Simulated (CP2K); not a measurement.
# A workflow on C12H10O (diphenyl oxide)

Wanted: a structure relaxation (MNDO), then molecular dynamics (MNDO) of C12H10O (diphenyl oxide). 

The results are computed with CP2K 2026.2.

3 further runs of the same task are left out: 1 that didn't finish, 2 set aside as unsound or not needed.

**The experiment to reproduce.**

CRC Handbook of Chemistry and Physics quotes, for the gas at 298.15 K: heat of formation 12.4 kcal/mol.

How close the calculation comes is told below.

## (1) Starting point

C12H10O: 23 atoms, total charge 0, spin state singlet. As SMILES, `c1ccc(Oc2ccccc2)cc1`. The shape is that of a GFN2-xTB optimisation. This is one conformer, not always the lowest. The run starts from this shape.

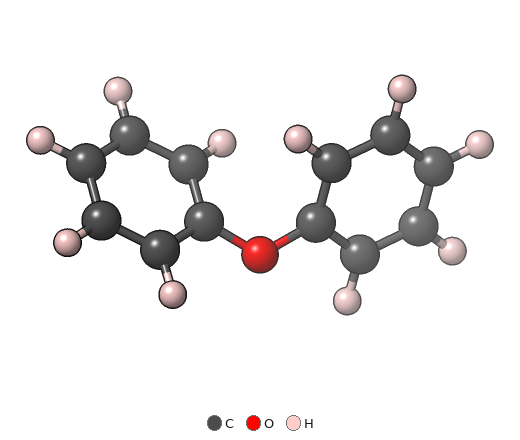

The structure, seen from a chosen angle (carbon dark grey, oxygen red, hydrogen pink).

## (2) A geometry optimisation at MNDO (run 1)

The input, molecule.xyz:

```xyz
23

C     -1.544560    -2.440610    -2.376920
C     -0.438250    -3.087340    -1.851250
C      0.466460    -2.396950    -1.067880
C      0.269340    -1.044260    -0.806280
O      1.238310    -0.406980    -0.077160
C      0.922850     0.652410     0.732150
C     -0.280790     0.751890     1.422330
C     -0.498300     1.823490     2.268990
C      0.475280     2.792100     2.443370
C      1.681020     2.680380     1.770910
C      1.907850     1.618050     0.917210
C     -0.830090    -0.388280    -1.350180
C     -1.732050    -1.091940    -2.127250
H     -2.253860    -2.983160    -2.983230
H     -0.279850    -4.137110    -2.048740
H      1.334070    -2.885390    -0.652220
H     -1.035530    -0.011860     1.301880
H     -1.436130     1.896520     2.799700
H      0.297340     3.626430     3.104730
H      2.449380     3.426570     1.908790
H      2.842120     1.515230     0.387470
H     -0.969570     0.668170    -1.171870
H     -2.585050    -0.577370    -2.544550
```

The input, run.inp:

```
&GLOBAL
  PROJECT_NAME run
  RUN_TYPE GEO_OPT
  PRINT_LEVEL LOW
&END GLOBAL

&FORCE_EVAL
  METHOD Quickstep
  &DFT
    &QS
      METHOD MNDO
      EPS_DEFAULT 1.0E-10
      &SE
        &COULOMB
          CUTOFF [angstrom] 50
          RC_RANGE [angstrom] 0
        &END COULOMB
        &EXCHANGE
          CUTOFF [angstrom] 50
          RC_RANGE [angstrom] 0
        &END EXCHANGE
      &END SE
    &END QS
    &POISSON
      PERIODIC NONE
      POISSON_SOLVER ANALYTIC
    &END POISSON
    &SCF
      SCF_GUESS ATOMIC
      EPS_SCF 1.0E-07
      MAX_SCF 100
      ADDED_MOS 2
      &DIAGONALIZATION
        ALGORITHM STANDARD
      &END DIAGONALIZATION
      &MIXING
        METHOD DIRECT_P_MIXING
        ALPHA 0.4
      &END MIXING
    &END SCF
    &PRINT
      &MOMENTS
        PERIODIC F
        REFERENCE COM
        MAX_MOMENT 1
      &END MOMENTS
      &MULLIKEN OFF
      &END MULLIKEN
      &HIRSHFELD OFF
      &END HIRSHFELD
    &END PRINT
  &END DFT
  &SUBSYS
    &CELL
      ABC 21.4 23.8 22.1
      PERIODIC NONE
    &END CELL
    &TOPOLOGY
      COORD_FILE_NAME molecule.xyz
      COORD_FILE_FORMAT XYZ
      &CENTER_COORDINATES
      &END CENTER_COORDINATES
    &END TOPOLOGY
  &END SUBSYS
&END FORCE_EVAL

&MOTION
  &GEO_OPT
    OPTIMIZER LBFGS
    MAX_ITER 100
    MAX_FORCE 4.5E-04
    RMS_FORCE 3.0E-04
  &END GEO_OPT
  &PRINT
    &TRAJECTORY
      &EACH
        GEO_OPT 1
      &END EACH
    &END TRAJECTORY
    &FORCES ON
      &EACH
        GEO_OPT 1
      &END EACH
    &END FORCES
    &RESTART OFF
    &END RESTART
    &RESTART_HISTORY OFF
    &END RESTART_HISTORY
  &END PRINT
&END MOTION
```

Command:

```bash
$ OMP_NUM_THREADS=1 cp2k.psmp -i run.inp > run.out 2>&1
```

The program printed:

```text
CP2K| version string:                                       CP2K version 2026.2
 CP2K| Input file name                                                   run.inp

 GLOBAL| Basis set file name                                           BASIS_SET
 GLOBAL| Potential file name                                           POTENTIAL
 GLOBAL| Coordinate file name                                       molecule.xyz
 GLOBAL| Method name                                                        CP2K
 GLOBAL| Project name                                                        run
 GLOBAL| Run type                                                        GEO_OPT
 GLOBAL| FFT library                                                       FFTW3
 GLOBAL| Diagonalization library                                       ScaLAPACK
 GLOBAL| Global print level                                                  LOW
 GLOBAL| Total number of message passing processes                             1
 GLOBAL| Number of threads for this process                                    1
 GLOBAL| CPU model name                                                  UNKNOWN

 GENERATE|  Preliminary Number of Bonds generated:                             0
 GENERATE|  Achieved consistency in connectivity generation.

                                   2008 - 2015

 SEMIEMPIRICAL|                             Coulomb Integral cutoff/taper values
 SEMIEMPIRICAL| Cutoff [a.u.]                                             94.486
 SEMIEMPIRICAL| Taper  [a.u.]                                             94.486
 SEMIEMPIRICAL| Range  [a.u.]                                              0.000

 SEMIEMPIRICAL|                            Exchange Integral cutoff/taper values
 SEMIEMPIRICAL| Cutoff [a.u.]                                             94.486
 SEMIEMPIRICAL| Taper  [a.u.]                                             94.486
 SEMIEMPIRICAL| Range  [a.u.]                                              0.000

 TOTAL NUMBERS AND MAXIMUM NUMBERS

  Total number of            - Atomic kinds:                                   3
                             - Atoms:                                         23
                             - Shell sets:                                    36
                             - Shells:                                        36
                             - Primitive Cartesian functions:                216
                             - Cartesian basis functions:                     62
                             - Spherical basis functions:                     62

  Maximum angular momentum of the orbital basis functions:                     1

 SCF PARAMETERS         Density guess:                                    ATOMIC
                        --------------------------------------------------------
                        max_scf:                                             100
                        max_scf_history:                                       0
                        max_diis:                                              4
                        --------------------------------------------------------
                        eps_scf:                                        1.00E-07
                        eps_scf_history:                                0.00E+00
                        eps_diis:                                       1.00E-01
                        eps_eigval:                                     1.00E-05
                        --------------------------------------------------------
                        level_shift [a.u.]:                             0.000000
                        added MOs                                         2    0
                        --------------------------------------------------------
                        Mixing method:                           DIRECT_P_MIXING
                        --------------------------------------------------------
                        No outer SCF

 *******************************************************************************
 ***                     STARTING GEOMETRY OPTIMIZATION                      ***
 ***                                 L-BFGS                                  ***
 *******************************************************************************

 L-BFGS| RUNNING THE L-BFGS-B CODE
 L-BFGS| Machine precision = 2.220D-16

 L-BFGS| N =           69    M =            5
 L-BFGS| This problem is unconstrained.

 L-BFGS| At X0         0 variables are exactly at the bounds

 --------------------------
 OPTIMIZATION STEP:      1
 --------------------------

 Extrapolation method: initial_guess

 Number of electrons:                                                         64
 Number of occupied orbitals:                                                 32
 Number of molecular orbitals:                                                34

 Number of orbital functions:                                                 62
 Number of independent orbital functions:                                     62

 SCF WAVEFUNCTION OPTIMIZATION

[... 86 lines left out ...]
  *** SCF run converged in    27 steps ***
[... 67 lines left out ...]
 SE_DIPOLE| Moment [Debye]          0.97028874      -0.31988752      -0.06124736
[... 74 lines left out ...]
  Total energy [eV]:                                        -1996.20599697170064
[... 34 lines left out ...]
 OPT| Convergence limit for RMS gradient                            0.0003000000
[... 73 lines left out ...]
 OPT| Convergence limit for RMS step size                           0.0015000000
[... 62 lines left out ...]
 SE_DIPOLE| Derivative [a.u.]       0.00000000       0.00000000       0.00000000
[... 75 lines left out ...]
  Heat of formation [kcal/mol]:                                17.49492513511150
[... 32 lines left out ...]
 OPT| RMS gradient is converged                                               NO
[... 73 lines left out ...]
 OPT| RMS step size is converged                                              NO
[... 70 lines left out ...]
 OPT| Total energy [hartree]                                      -73.3625757395
[... 64 lines left out ...]
 SE_DIPOLE| Dipole type                                             non-periodic
[... 49 lines left out ...]
  Step     Update method      Time    Convergence         Total energy    Change
[... 56 lines left out ...]
 OPT| Convergence limit for maximum gradient                        0.0004500000
[... 73 lines left out ...]
 OPT| Convergence limit for maximum step size                       0.0030000000
[... 63 lines left out ...]
 SE_DIPOLE| Moment [a.u.]           0.41460441      -0.13675739      -0.02607612
[... 67 lines left out ...]
  *** SCF run converged in    16 steps ***
[... 38 lines left out ...]
 OPT| Maximum gradient is converged                                           NO
[... 72 lines left out ...]
 OPT| Maximum step size is converged                                          NO
[... 63 lines left out ...]
 SE_DIPOLE| Moment [Debye]          1.04916052      -0.34246399      -0.06273759
[... 73 lines left out ...]
  Total energy [eV]:                                        -1996.33551056214537
[... 34 lines left out ...]
 OPT| Convergence limit for RMS gradient                            0.0003000000
[... 73 lines left out ...]
 SE_DIPOLE| Moment [Debye]          1.02872714      -0.33405160      -0.05998253
[... 72 lines left out ...]
  Total energy [eV]:                                        -1996.37325496434437
[... 34 lines left out ...]
 OPT| Convergence limit for RMS gradient                            0.0003000000
[... 72 lines left out ...]
 OPT| Convergence limit for RMS step size                           0.0015000000
[... 61 lines left out ...]
 SE_DIPOLE| Derivative [a.u.]       0.00000000       0.00000000       0.00000000
[... 71 lines left out ...]
 OPT| RMS step size is converged                                              NO
[... 71 lines left out ...]
 OPT| Total energy [hartree]                                      -73.3654689844
[... 71 lines left out ...]
 SE_DIPOLE| Dipole type                                             non-periodic
[... 49 lines left out ...]
  Step     Update method      Time    Convergence         Total energy    Change
[... 56 lines left out ...]
 OPT| Convergence limit for maximum gradient                        0.0004500000
[... 71 lines left out ...]
 OPT| Convergence limit for maximum step size                       0.0030000000
[... 58 lines left out ...]
 SE_DIPOLE| Moment [a.u.]           0.39953880      -0.13061199      -0.02409965
[... 66 lines left out ...]
  *** SCF run converged in    15 steps ***
[... 38 lines left out ...]
 OPT| Maximum gradient is converged                                           NO
[... 71 lines left out ...]
 OPT| Maximum step size is converged                                          NO
[... 58 lines left out ...]
 SE_DIPOLE| Moment [Debye]          1.01344738      -0.33577357      -0.06506946
[... 68 lines left out ...]
  Total energy [eV]:                                        -1996.37969744953102
[... 34 lines left out ...]
 OPT| Convergence limit for RMS gradient                            0.0003000000
[... 71 lines left out ...]
 OPT| Convergence limit for RMS step size                           0.0015000000
[... 60 lines left out ...]
 SE_DIPOLE| Derivative [a.u.]       0.00000000       0.00000000       0.00000000
[... 71 lines left out ...]
  Heat of formation [kcal/mol]:                                15.22347521373640
[... 1 line left out ...]
 SE_DIPOLE| Dipole type                                             non-periodic
 SE_DIPOLE| Moment [a.u.]           0.40083140      -0.13215912      -0.02530502
 SE_DIPOLE| Moment [Debye]          1.01881171      -0.33591494      -0.06431894
 SE_DIPOLE| Derivative [a.u.]       0.00000000       0.00000000       0.00000000

 ENERGY| Total FORCE_EVAL ( QS ) energy [hartree]            -73.365639054839448

 L-BFGS| At iterate   51    f= -7.33656D+01    |proj g|=  4.47710D-04

 OPT| **************************************************************************
 OPT| Step number                                                             51
 OPT| Optimization method                                                  LBFGS
 OPT| Total energy [hartree]                                      -73.3656390548
 OPT| Effective energy change [hartree]                            -0.0000100604
 OPT| Decrease in energy                                                     YES
 OPT| Used time [s]                                                        0.063
 OPT|
 OPT| Maximum step size                                             0.0014685664
 OPT| Convergence limit for maximum step size                       0.0030000000
 OPT| Maximum step size is converged                                         YES
 OPT|
 OPT| RMS step size                                                 0.0005258321
 OPT| Convergence limit for RMS step size                           0.0015000000
 OPT| RMS step size is converged                                             YES
 OPT|
 OPT| Maximum gradient                                              0.0004477105
 OPT| Convergence limit for maximum gradient                        0.0004500000
 OPT| Maximum gradient is converged                                          YES
 OPT|
 OPT| RMS gradient                                                  0.0002251061
 OPT| Convergence limit for RMS gradient                            0.0003000000
 OPT| RMS gradient is converged                                              YES
 OPT| **************************************************************************
 OPT| Estimated peak process memory after this step [MiB]                    141

 *******************************************************************************
 ***                    GEOMETRY OPTIMIZATION COMPLETED                      ***
 *******************************************************************************

 write_final_structure: Optimization converged, writing XYZ file gladly:
  run-FINAL-1_51.xyz

 write_final_structure: Optimization converged, writing CIF file gladly:
  run-FINAL-1_51.cif

 write_final_structure: Done!

                    Reevaluating energy at the minimum

 Extrapolation method: ASPC

 Number of electrons:                                                         64
 Number of occupied orbitals:                                                 32
 Number of molecular orbitals:                                                34

 Number of orbital functions:                                                 62
 Number of independent orbital functions:                                     62

 SCF WAVEFUNCTION OPTIMIZATION

  Step     Update method      Time    Convergence         Total energy    Change
  ------------------------------------------------------------------------------
     1 P_Mix/Diag. 0.40E+00    0.0     0.00246374       -73.3655096083 -7.34E+01
     2 P_Mix/Diag. 0.40E+00    0.0     0.00195534       -73.3655455837 -3.60E-05
     3 DIIS/Diag.  0.26E-03    0.0     0.00278658       -73.3655732933 -2.77E-05
     4 DIIS/Diag.  0.13E-03    0.0     0.00024155       -73.3656385159 -6.52E-05
     5 DIIS/Diag.  0.22E-03    0.0     0.00016361       -73.3656375309  9.85E-07
     6 DIIS/Diag.  0.16E-03    0.0     0.00042501       -73.3656382562 -7.25E-07
     7 DIIS/Diag.  0.16E-05    0.0     0.00000946       -73.3656390544 -7.98E-07
     8 DIIS/Diag.  0.79E-06    0.0     0.00000622       -73.3656390547 -2.97E-10
     9 DIIS/Diag.  0.26E-06    0.0     0.00000246       -73.3656390548 -9.21E-11
    10 DIIS/Diag.  0.13E-06    0.0     0.00000047       -73.3656390548 -1.48E-11
    11 DIIS/Diag.  0.86E-07    0.0     0.00000036       -73.3656390548 -2.27E-12
    12 DIIS/Diag.  0.52E-07    0.0     0.00000011       -73.3656390548 -3.41E-13
    13 DIIS/Diag.  0.42E-07    0.0     0.00000027       -73.3656390548 -3.98E-13
    14 DIIS/Diag.  0.55E-07    0.0     0.00000014       -73.3656390548  3.13E-13
    15 DIIS/Diag.  0.43E-07    0.0     0.00000008       -73.3656390548 -3.13E-13

  *** SCF run converged in    15 steps ***

  Core-core repulsion energy [eV]:                           8480.67481050658353
  Core Hamiltonian energy [eV]:                             -3098.35991205893333
  Two-electron integral energy [eV]:                       -14757.39092930091465
  Electronic energy [eV]:                                  -10477.05537670939157

  Total energy [eV]:                                        -1996.38056620280827

  Atomic reference energy [eV]:                              1997.04071851654862
  Heat of formation [kcal/mol]:                                15.22347521350454

 SE_DIPOLE| Dipole type                                             non-periodic
 SE_DIPOLE| Moment [a.u.]           0.40083162      -0.13215854      -0.02530388
 SE_DIPOLE| Moment [Debye]          1.01881226      -0.33591346      -0.06431604
 SE_DIPOLE| Derivative [a.u.]       0.00000000       0.00000000       0.00000000

 ENERGY| Total FORCE_EVAL ( QS ) energy [hartree]            -73.365639054839960

 MEMORY| Estimated peak process memory [MiB]                                 141

 -------------------------------------------------------------------------------
 -                                                                             -
 -                                T I M I N G                                  -
 -                                                                             -
 -------------------------------------------------------------------------------
 SUBROUTINE                       CALLS  ASD         SELF TIME        TOTAL TIME
                                MAXIMUM       AVERAGE  MAXIMUM  AVERAGE  MAXIMUM
 CP2K                                 1  1.0    0.003    0.003    4.303    4.303
 cp_geo_opt                           1  2.0    0.000    0.000    4.291    4.291
 geoopt_lbfgs                         1  3.0    0.002    0.002    4.291    4.291
 cp_eval_at                          55  5.0    0.008    0.008    4.262    4.262
 cp_opt_gopt_step                    51  4.0    0.009    0.009    4.223    4.223
 qs_forces                           54  6.0    0.005    0.005    4.187    4.187
 qs_energies                         55  7.0    0.002    0.002    3.737    3.737
 scf_env_do_scf                      55  8.0    0.002    0.002    3.458    3.458
 scf_env_do_scf_inner_loop          880  9.0    0.054    0.054    3.456    3.456
 qs_scf_new_mos                     880 10.0    0.010    0.010    2.212    2.212
 rebuild_ks_matrix                  934 10.8    0.002    0.002    1.255    1.255
 build_se_fock_matrix               934 11.8    0.014    0.014    1.253    1.253
 qs_ks_update_qs_env                880 10.0    0.005    0.005    1.049    1.049
 calculate_dm_sparse                934 11.0    0.007    0.007    1.049    1.049
 cp_dbcsr_plus_fm_fm_t              934 12.0    0.012    0.012    1.038    1.038
 -------------------------------------------------------------------------------

 -------------------------------------------------------------------------------
```

Run time: 4.8 s. Hardware: 1 thread of Arm Neoverse N1, shared host; peak memory 0.14 GiB.

Steps, from the record of the run:

| step | energy from the first frame kept (eV) | largest force (eV/Å) |
| --- | --- | --- |
| 1 | 0.0000 | 1.0380 |
| 4 | -0.1466 | 0.6153 |
| 7 | -0.1708 | 0.2192 |
| 10 | -0.1975 | 0.2019 |
| 13 | -0.2044 | 0.1102 |
| 16 | -0.2113 | 0.0958 |
| 19 | -0.2165 | 0.0930 |
| 22 | -0.2223 | 0.0630 |
| 25 | -0.2262 | 0.2307 |
| 28 | -0.2300 | 0.0843 |
| 31 | -0.2347 | 0.1509 |
| 34 | -0.2411 | 0.1335 |
| 37 | -0.2468 | 0.0718 |
| 40 | -0.2495 | 0.0477 |
| 43 | -0.2508 | 0.0642 |
| 46 | -0.2525 | 0.0417 |
| 49 | -0.2536 | 0.0411 |
| 52 | -0.2541 | 0.0258 |

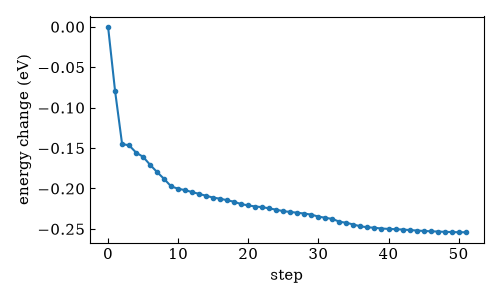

Energy along the run.

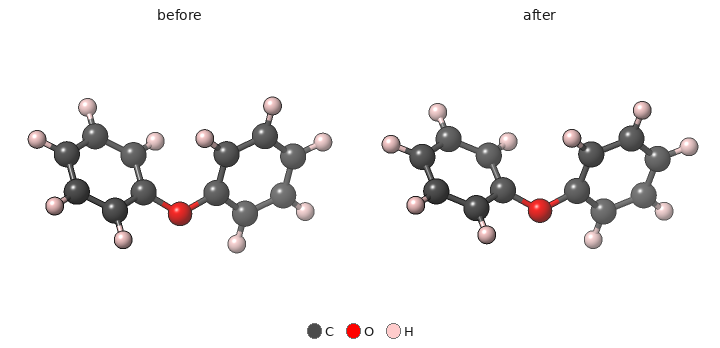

Before and after, at one scale.

After the run. Some bond lengths: C1–C2 1.407 Å, C2–C3 1.404 Å, C3–C4 1.423 Å, C4–O5 1.369 Å, O5–C6 1.369 Å, C6–C7 1.419 Å, C7–C8 1.406 Å, C8–C9 1.405 Å, C9–C10 1.407 Å, C6–C11 1.423 Å, C10–C11 1.404 Å, C4–C12 1.419 Å, C1–C13 1.405 Å, C12–C13 1.406 Å, C1–H14 1.090 Å, C2–H15 1.091 Å. Some angles: C1–C2–C3 120.5°, C2–C1–C13 119.9°, C2–C3–C4 119.5°, C3–C4–O5 115.9°, C3–C4–C12 120.0°, O5–C4–C12 123.9°, C4–O5–C6 124.2°, O5–C6–C7 123.9°, O5–C6–C11 115.9°, C7–C6–C11 120.0°.

(Part 1 of 2 ends here.)
